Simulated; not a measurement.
**SiH3S2F: molecular dynamics (part 1 of 3)**

SiH3S2F, computed with RKS r2SCAN-rvv10/def2-SVP.

The geometry comes from this level: PBE0-D4/def2-TZVP. Figures and captions count atoms from 1; the log counts them from 0 in places.

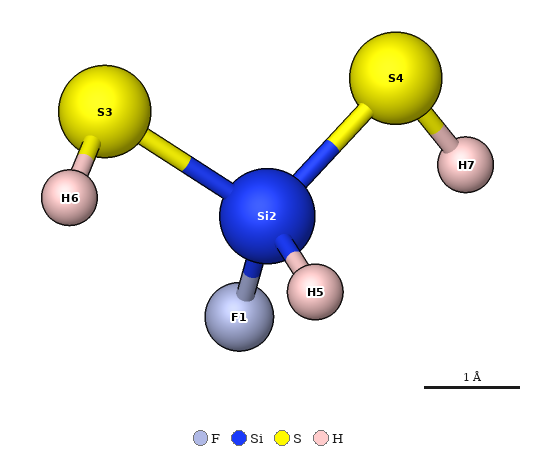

The starting structure (ball-and-stick view, seen at a tilt; atoms are numbered from 1 in the order of the input). Bond lengths as drawn: F–Si 1.60 Å, H–S 1.34 to 1.35 Å, H–Si 1.48 Å and S–Si 2.11 to 2.12 Å.

## Input
```yaml
crystal:
  periodic: [false, false, false]
  atoms:
    - {symbol: F, position_ang: [-1.160769, -1.275528, 0.097846]}
    - {symbol: Si, position_ang: [0.009185, -0.203775, -0.075592]}
    - {symbol: S, position_ang: [0.815018, 0.448704, 1.766141]}
    - {symbol: S, position_ang: [-0.792162, 1.543165, -0.959029]}
    - {symbol: H, position_ang: [1.043301, -0.886197, -0.880085]}
    - {symbol: H, position_ang: [1.722807, -0.541964, 1.807551]}
    - {symbol: H, position_ang: [-1.576181, 0.847693, -1.802434]}
basis:
  gaussian: {orbitals: def2-SVP}
hamiltonian: {xc: {name: r2SCAN}, dispersion: rvv10}
md: {timestep: 2 fs, n_steps: 50, ensemble: nve, temperature: 300, initial_velocities: maxwell_boltzmann, seed: 749}
```

Run as:
```bash
dft run in.yaml --threads 2 --pin off --events-out ev --progress --plain --max-ram 4352MiB
```

## Output
```
Functional definition: r2SCAN+rVV10
  name "r2SCAN+rVV10"
  cite "Furness, Kaplan, Ning, Perdew & Sun, J. Phys. Chem. Lett. 11, 8208 (2020) doi:10.1021/acs.jpclett.0c02405"
  cite "Furness, Kaplan, Ning, Perdew & Sun, J. Phys. Chem. Lett. 11, 9248 (2020) doi:10.1021/acs.jpclett.0c03077"
  cite "Vydrov & Van Voorhis, J. Chem. Phys. 133, 244103 (2010) doi:10.1063/1.3521275"
  cite "Sabatini, Gorni & de Gironcoli, Phys. Rev. B 87, 041108(R) (2013) doi:10.1103/PhysRevB.87.041108"
  cite "Ning et al., Phys. Rev. B 106, 075422 (2022) doi:10.1103/PhysRevB.106.075422"
  parent "r2scan"
  parameter k0 = 0.174
  parameter k1 = 0.065
  parameter a1 = 4.9479
  exchange = r2scan_x(k0 = k0, k1 = k1, a1 = a1)
  correlation = r2scan_c + rvv10(11.95, 0.0093)
928 factors; their error is unknown
mean field evaluation 1: about -32298.6751 eV, gradient 3.1e1 eV
mean field evaluation 2: about -32296.1634 eV, gradient 5.2e1 eV
mean field evaluation 4: about -32300.2739 eV, gradient 1.2e0 eV
mean field evaluation 8: about -32300.2024 eV, gradient 2.7e-2 eV
mean field -32300.20245075 eV, -1187.0105462013 hartree, gradient 2.0e-5 eV, S^2 0.000000; 0 other end points of the search recorded, 0 dependent functions left out
the calculation of the forces begins
reference -32300.20245861 eV, -1187.0105464904 hartree; 29, 29 occupied and 54, 54 virtual orbitals, 928 factors
md step     0: t =     0.00 fs  T =   300.0 K  F+E_penalty+E_count = -32300.20245075 eV  E_kin = 0.193890 eV  conserved = -32300.00856075 eV  (26 SCF iters)
these checks for a lower state are left out or cut short: starts, cluster_reference, orbital_swaps, neighbouring_geometries, increment
928 factors; their error is unknown
mean field evaluation 16: about -32300.2081 eV, gradient 2.7e0 eV
mean field -32300.15014262 eV, -1187.0086239132 hartree, gradient 2.5e-5 eV, S^2 0.000000; 0 other end points of the search recorded, 0 dependent functions left out
the calculation of the forces begins
reference -32300.15015042 eV, -1187.0086241998 hartree; 29, 29 occupied and 54, 54 virtual orbitals, 928 factors
md step     1: t =     2.00 fs  T =   235.2 K  F+E_penalty+E_count = -32300.15014262 eV  E_kin = 0.152001 eV  conserved = -32299.99814161 eV  (28 SCF iters)
[... from here on the SCF iterations and repeated set-up lines of each step are left out, up to the last step ...]
md step     2: t =     4.00 fs  T =   210.2 K  F+E_penalty+E_count = -32300.13691787 eV  E_kin = 0.135883 eV  conserved = -32300.00103444 eV  (28 SCF iters)
md step     3: t =     6.00 fs  T =   201.2 K  F+E_penalty+E_count = -32300.13609140 eV  E_kin = 0.130050 eV  conserved = -32300.00604092 eV  (30 SCF iters)
md step     4: t =     8.00 fs  T =   126.2 K  F+E_penalty+E_count = -32300.08097483 eV  E_kin = 0.081554 eV  conserved = -32299.99942062 eV  (29 SCF iters)
md step     5: t =    10.00 fs  T =    82.7 K  F+E_penalty+E_count = -32300.05212197 eV  E_kin = 0.053471 eV  conserved = -32299.99865099 eV  (28 SCF iters)
md step     6: t =    12.00 fs  T =    98.6 K  F+E_penalty+E_count = -32300.06522976 eV  E_kin = 0.063733 eV  conserved = -32300.00149720 eV  (28 SCF iters)
md step     7: t =    14.00 fs  T =   130.0 K  F+E_penalty+E_count = -32300.08558094 eV  E_kin = 0.084002 eV  conserved = -32300.00157866 eV  (29 SCF iters)
md step     8: t =    16.00 fs  T =   155.2 K  F+E_penalty+E_count = -32300.10359176 eV  E_kin = 0.100309 eV  conserved = -32300.00328290 eV  (30 SCF iters)
md step     9: t =    18.00 fs  T =   172.2 K  F+E_penalty+E_count = -32300.11081553 eV  E_kin = 0.111315 eV  conserved = -32299.99950057 eV  (29 SCF iters)
md step    10: t =    20.00 fs  T =   221.5 K  F+E_penalty+E_count = -32300.14647247 eV  E_kin = 0.143173 eV  conserved = -32300.00329962 eV  (29 SCF iters)
md step    11: t =    22.00 fs  T =   250.3 K  F+E_penalty+E_count = -32300.16638886 eV  E_kin = 0.161747 eV  conserved = -32300.00464209 eV  (29 SCF iters)
md step    12: t =    24.00 fs  T =   218.6 K  F+E_penalty+E_count = -32300.14302848 eV  E_kin = 0.141310 eV  conserved = -32300.00171832 eV  (31 SCF iters)
md step    13: t =    26.00 fs  T =   190.2 K  F+E_penalty+E_count = -32300.12072022 eV  E_kin = 0.122945 eV  conserved = -32299.99777565 eV  (29 SCF iters)
md step    14: t =    28.00 fs  T =   204.0 K  F+E_penalty+E_count = -32300.13820816 eV  E_kin = 0.131866 eV  conserved = -32300.00634195 eV  (29 SCF iters)
md step    15: t =    30.00 fs  T =   144.3 K  F+E_penalty+E_count = -32300.09602344 eV  E_kin = 0.093285 eV  conserved = -32300.00273878 eV  (30 SCF iters)
md step    16: t =    32.00 fs  T =    79.7 K  F+E_penalty+E_count = -32300.04612949 eV  E_kin = 0.051502 eV  conserved = -32299.99462790 eV  (29 SCF iters)
md step    17: t =    34.00 fs  T =   126.4 K  F+E_penalty+E_count = -32300.08656964 eV  E_kin = 0.081668 eV  conserved = -32300.00490188 eV  (27 SCF iters)
md step    18: t =    36.00 fs  T =   134.5 K  F+E_penalty+E_count = -32300.09162072 eV  E_kin = 0.086909 eV  conserved = -32300.00471174 eV  (28 SCF iters)
md step    19: t =    38.00 fs  T =    98.2 K  F+E_penalty+E_count = -32300.05961194 eV  E_kin = 0.063478 eV  conserved = -32299.99613351 eV  (28 SCF iters)
md step    20: t =    40.00 fs  T =   144.4 K  F+E_penalty+E_count = -32300.09539722 eV  E_kin = 0.093344 eV  conserved = -32300.00205298 eV  (30 SCF iters)
md step    21: t =    42.00 fs  T =   195.4 K  F+E_penalty+E_count = -32300.13127872 eV  E_kin = 0.126259 eV  conserved = -32300.00501997 eV  (30 SCF iters)
md step    22: t =    44.00 fs  T =   182.0 K  F+E_penalty+E_count = -32300.11996908 eV  E_kin = 0.117640 eV  conserved = -32300.00232909 eV  (27 SCF iters)
md step    23: t =    46.00 fs  T =   169.0 K  F+E_penalty+E_count = -32300.10807004 eV  E_kin = 0.109214 eV  conserved = -32299.99885612 eV  (28 SCF iters)
md step    24: t =    48.00 fs  T =   198.4 K  F+E_penalty+E_count = -32300.13288212 eV  E_kin = 0.128218 eV  conserved = -32300.00466448 eV  (28 SCF iters)
md step    25: t =    50.00 fs  T =   193.8 K  F+E_penalty+E_count = -32300.12762691 eV  E_kin = 0.125225 eV  conserved = -32300.00240201 eV  (29 SCF iters)
md step    26: t =    52.00 fs  T =   157.8 K  F+E_penalty+E_count = -32300.10391184 eV  E_kin = 0.102012 eV  conserved = -32300.00189961 eV  (31 SCF iters)
md step    27: t =    54.00 fs  T =   127.4 K  F+E_penalty+E_count = -32300.08104958 eV  E_kin = 0.082313 eV  conserved = -32299.99873637 eV  (31 SCF iters)
md step    28: t =    56.00 fs  T =   150.7 K  F+E_penalty+E_count = -32300.09811206 eV  E_kin = 0.097408 eV  conserved = -32300.00070422 eV  (29 SCF iters)
md step    29: t =    58.00 fs  T =   182.4 K  F+E_penalty+E_count = -32300.12428945 eV  E_kin = 0.117867 eV  conserved = -32300.00642222 eV  (29 SCF iters)
md step    30: t =    60.00 fs  T =   142.6 K  F+E_penalty+E_count = -32300.09165180 eV  E_kin = 0.092141 eV  conserved = -32299.99951121 eV  (28 SCF iters)
md step    31: t =    62.00 fs  T =   141.0 K  F+E_penalty+E_count = -32300.08954990 eV  E_kin = 0.091143 eV  conserved = -32299.99840661 eV  (28 SCF iters)
md step    32: t =    64.00 fs  T =   187.4 K  F+E_penalty+E_count = -32300.12850576 eV  E_kin = 0.121129 eV  conserved = -32300.00737662 eV  (29 SCF iters)
md step    33: t =    66.00 fs  T =   150.1 K  F+E_penalty+E_count = -32300.09782087 eV  E_kin = 0.097008 eV  conserved = -32300.00081300 eV  (30 SCF iters)
md step    34: t =    68.00 fs  T =   122.8 K  F+E_penalty+E_count = -32300.07597617 eV  E_kin = 0.079381 eV  conserved = -32299.99659472 eV  (28 SCF iters)
md step    35: t =    70.00 fs  T =   184.0 K  F+E_penalty+E_count = -32300.12245435 eV  E_kin = 0.118912 eV  conserved = -32300.00354225 eV  (28 SCF iters)
md step    36: t =    72.00 fs  T =   211.3 K  F+E_penalty+E_count = -32300.14236086 eV  E_kin = 0.136532 eV  conserved = -32300.00582862 eV  (29 SCF iters)
md step    37: t =    74.00 fs  T =   177.9 K  F+E_penalty+E_count = -32300.11205432 eV  E_kin = 0.114985 eV  conserved = -32299.99706940 eV  (28 SCF iters)
md step    38: t =    76.00 fs  T =   201.6 K  F+E_penalty+E_count = -32300.13336509 eV  E_kin = 0.130308 eV  conserved = -32300.00305718 eV  (29 SCF iters)
md step    39: t =    78.00 fs  T =   207.1 K  F+E_penalty+E_count = -32300.13889394 eV  E_kin = 0.133837 eV  conserved = -32300.00505653 eV  (29 SCF iters)
md step    40: t =    80.00 fs  T =   151.9 K  F+E_penalty+E_count = -32300.09773092 eV  E_kin = 0.098204 eV  conserved = -32299.99952695 eV  (28 SCF iters)
md step    41: t =    82.00 fs  T =   125.0 K  F+E_penalty+E_count = -32300.08097304 eV  E_kin = 0.080797 eV  conserved = -32300.00017638 eV  (28 SCF iters)
md step    42: t =    84.00 fs  T =   132.6 K  F+E_penalty+E_count = -32300.08691590 eV  E_kin = 0.085696 eV  conserved = -32300.00121993 eV  (27 SCF iters)
md step    43: t =    86.00 fs  T =   149.6 K  F+E_penalty+E_count = -32300.09964689 eV  E_kin = 0.096663 eV  conserved = -32300.00298407 eV  (28 SCF iters)
md step    44: t =    88.00 fs  T =   140.2 K  F+E_penalty+E_count = -32300.09335058 eV  E_kin = 0.090593 eV  conserved = -32300.00275710 eV  (29 SCF iters)
md step    45: t =    90.00 fs  T =   131.9 K  F+E_penalty+E_count = -32300.08287316 eV  E_kin = 0.085278 eV  conserved = -32299.99759554 eV  (30 SCF iters)
md step    46: t =    92.00 fs  T =   189.6 K  F+E_penalty+E_count = -32300.12630401 eV  E_kin = 0.122519 eV  conserved = -32300.00378539 eV  (29 SCF iters)
md step    47: t =    94.00 fs  T =   218.0 K  F+E_penalty+E_count = -32300.14611804 eV  E_kin = 0.140896 eV  conserved = -32300.00522216 eV  (28 SCF iters)
md step    48: t =    96.00 fs  T =   181.1 K  F+E_penalty+E_count = -32300.11642028 eV  E_kin = 0.117023 eV  conserved = -32299.99939690 eV  (28 SCF iters)
md step    49: t =    98.00 fs  T =   187.9 K  F+E_penalty+E_count = -32300.11987122 eV  E_kin = 0.121411 eV  conserved = -32299.99845995 eV  (28 SCF iters)
these checks for a lower state are left out or cut short: starts, cluster_reference, orbital_swaps, neighbouring_geometries, increment
928 factors; their error is unknown
mean field -32300.16069380 eV, -1187.0090116620 hartree, gradient 8.5e-6 eV, S^2 0.000000; 0 other end points of the search recorded, 0 dependent functions left out
the calculation of the forces begins
reference -32300.16070166 eV, -1187.0090119507 hartree; 29, 29 occupied and 54, 54 virtual orbitals, 928 factors
928 factors; their error is unknown
mean field evaluation 416: about -32300.1607 eV, gradient 2.8e-4 eV
mean field -32300.16069380 eV, -1187.0090116620 hartree, gradient 8.4e-6 eV, S^2 0.000000; 1 other end points of the search recorded, 0 dependent functions left out
the calculation of the forces begins
reference -32300.16070166 eV, -1187.0090119507 hartree; 29, 29 occupied and 54, 54 virtual orbitals, 928 factors
md step    50: t =   100.00 fs  T =   236.7 K  F+E_penalty+E_count = -32300.16069380 eV  E_kin = 0.152953 eV  conserved = -32300.00774056 eV  (28 SCF iters)
```

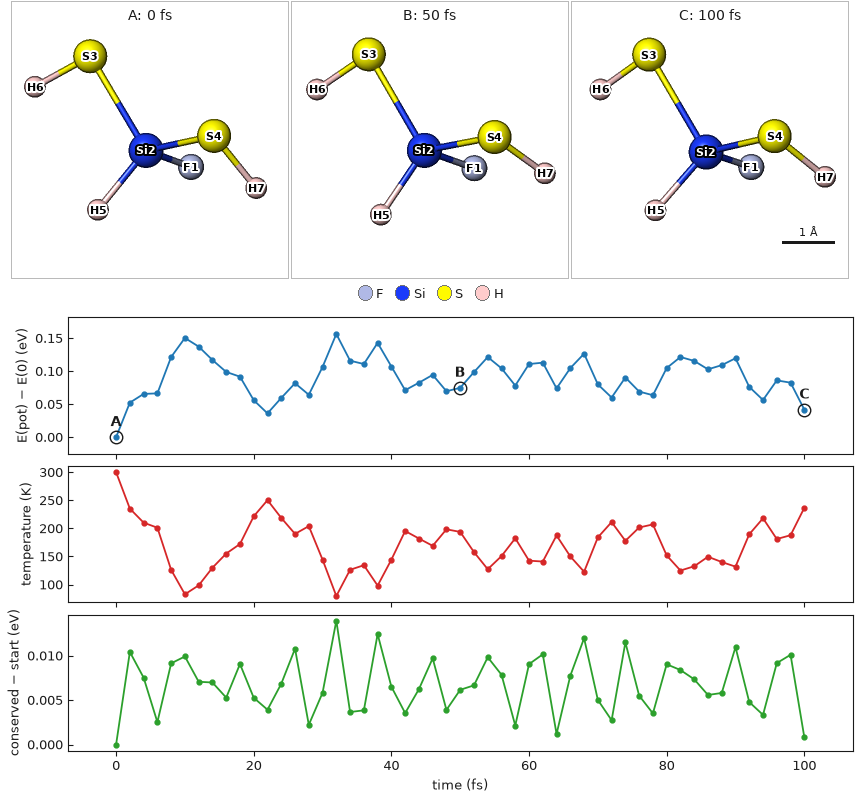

Frames of the molecular dynamics (ball-and-stick, seen at a tilt) above the curves, on which the letters mark them. The trajectory kept here has 51 frames over 100 fs. The temperature starts at 300 K, ranges from 80 to 300 K and averages 169 K over the second half. The potential energy ends 0.042 eV above its first value. The conserved quantity stays within 0.014 eV. After an unweighted best fit of the last frame on the first, the root-mean-square displacement is 0.12 Å, and H7 has moved furthest (0.19 Å).

```
Total energy: -32300.16070166 eV, -1187.0090119507 hartree
Atom 0 at    -1.174835    -1.310061     0.114180 Å, force     0.384282     0.308195    -0.237511 eV/Å
Atom 1 at     0.016267    -0.206960    -0.109889 Å, force     0.164244     0.182176     0.734449 eV/Å
Atom 2 at     0.827136     0.455277     1.801165 Å, force    -0.332905    -0.315451    -0.845144 eV/Å
Atom 3 at    -0.793066     1.561180    -0.979142 Å, force    -0.214918    -0.188251    -0.077301 eV/Å
Atom 4 at     1.112200    -0.847247    -0.910758 Å, force    -0.341915    -0.023724     0.173793 eV/Å
Atom 5 at     1.586216    -0.659469     1.807750 Å, force     0.202389    -0.053750     0.206261 eV/Å
Atom 6 at    -1.797379     0.883867    -1.598508 Å, force     0.138822     0.090805     0.045453 eV/Å
Dipole moment:     0.129968    -0.211525    -0.215657 e Å
```

## Trajectory as extended XYZ (Å, eV, eV/Å), 51 frames, from step=0 to step=50
```
7
Properties=species:S:1:pos:R:3:forces:R:3 step=0 time_fs=0.0 energy=-32300.20245 temperature=300.0
F    -1.1608   -1.2755    0.0978   -0.7943  -0.7038   0.1118
Si    0.0092   -0.2038   -0.0756    0.7064   0.5081  -0.1745
S     0.8150    0.4487    1.7661   -0.0715   0.2414   0.1742
S    -0.7922    1.5432   -0.9590    0.0430   0.2947   0.0683
H     1.0433   -0.8862   -0.8801    0.1047  -0.0687  -0.0587
H     1.7228   -0.5420    1.8076    0.1544  -0.1623   0.0180
H    -1.5762    0.8477   -1.8024   -0.1426  -0.1094  -0.1391
7
Properties=species:S:1:pos:R:3:forces:R:3 step=1 time_fs=2.0 energy=-32300.15014 temperature=235.2
F    -1.1634   -1.2704    0.0940   -0.7793  -0.7070   0.1540
Si    0.0181   -0.2086   -0.0730   -0.2998   1.1369   0.2221
S     0.8152    0.4502    1.7685   -0.4577   0.6033   0.0711
S    -0.7953    1.5422   -0.9600    0.1954   0.3087   0.1757
H     1.0035   -0.8867   -0.8547    0.8629  -0.5037  -0.5768
H     1.6805   -0.5481    1.7387    0.6684  -0.6321   0.1466
H    -1.5963    0.8718   -1.8008   -0.1899  -0.2062  -0.1928
7
Properties=species:S:1:pos:R:3:forces:R:3 step=2 time_fs=4.0 energy=-32300.13692 temperature=210.2
F    -1.1676   -1.2667    0.0904   -0.6639  -0.6318   0.1735
Si    0.0266   -0.2118   -0.0701   -0.7076   1.2269   0.1331
S     0.8147    0.4525    1.7709   -0.0887   0.1234  -0.0241
S    -0.7982    1.5416   -0.9607    0.1178   0.1486   0.0414
H     0.9968   -0.9065   -0.8514    0.9392  -0.5083  -0.5865
H     1.6637   -0.5784    1.6754    0.4138  -0.2421   0.2722
H    -1.6236    0.8881   -1.8066   -0.0106  -0.1167  -0.0096
```

Run time: the run behind this (7 atoms in its input) took 4.2 min of wall time on 2 threads of Arm Neoverse V1. The host was shared with other jobs. The program was a development build.
